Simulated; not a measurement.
# Atomic motion in the optical modes of WN₂

WN₂ (space group P6̄m2, No. 187). The arrows show how the atoms move in two of the vibrations at the zone centre; half a period later all arrows turn round. Modes computed with LDA by linear response on a 3 × 3 × 3 mesh of wavevectors (a plane-wave cutoff of 420 eV and 9 × 9 × 9 k-points), at the computed lattice constants.

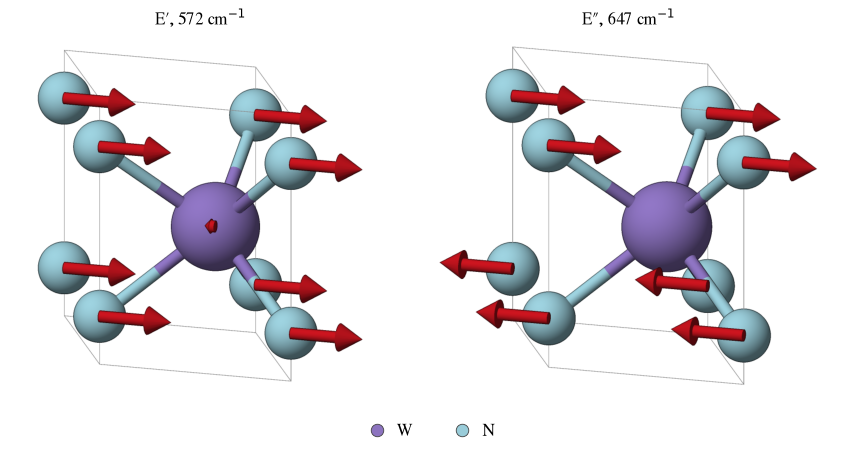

The E′ mode at 572 cm⁻¹ is twofold, so the motion can also point elsewhere; in it N has 87 % of the kinetic energy. It absorbs infrared light. The E″ mode at 647 cm⁻¹ is twofold, so the motion can also point elsewhere; in it the W atom stays at rest and the N atoms move. It absorbs no infrared light. For polar vibrations these are the transverse frequencies; the longitudinal partner, which the crystal's own electric field lifts, lies higher.

The structure is taken as given: this run doesn't tell whether it is the form that the compound takes at room conditions.

Cost of the run (DFPT phonons, LDA, WN2, 3 atoms, k-mesh 9×9×9, cutoff 420 eV, q-mesh 3×3×3): 2.8 min of wall time on 2 threads of Intel Xeon Platinum 8488C (Sapphire Rapids), shared host.
